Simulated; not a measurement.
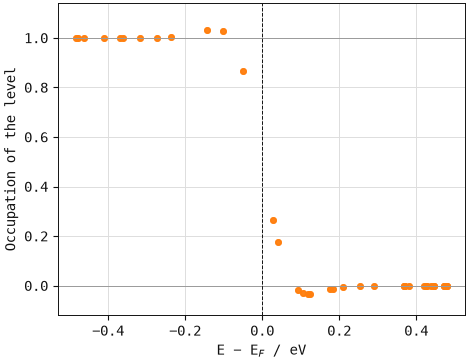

Occupations of the one-electron levels of the k mesh against their energy, from a run on ScCo, space group Pm-3m, 4 atoms in the cell, with the program.

Question: Which smearing scheme was used (Fermi-Dirac, Gaussian, Methfessel-Paxton or cold), and about what width?

Answer: Methfessel-Paxton smearing with a width of 0.1 eV. The occupations overshoot on both sides, up to 1.031 below the Fermi level and down to −0.035 above it; for the first-order scheme these extremes (±0.035) lie 1.22 widths, here 0.12 eV, from the Fermi level.

The run behind this (4 atoms in its input) took 11 s of wall time on one thread of Intel Xeon 6975P-C (Granite Rapids). The host was shared, so the time is rough. The program was a development build.
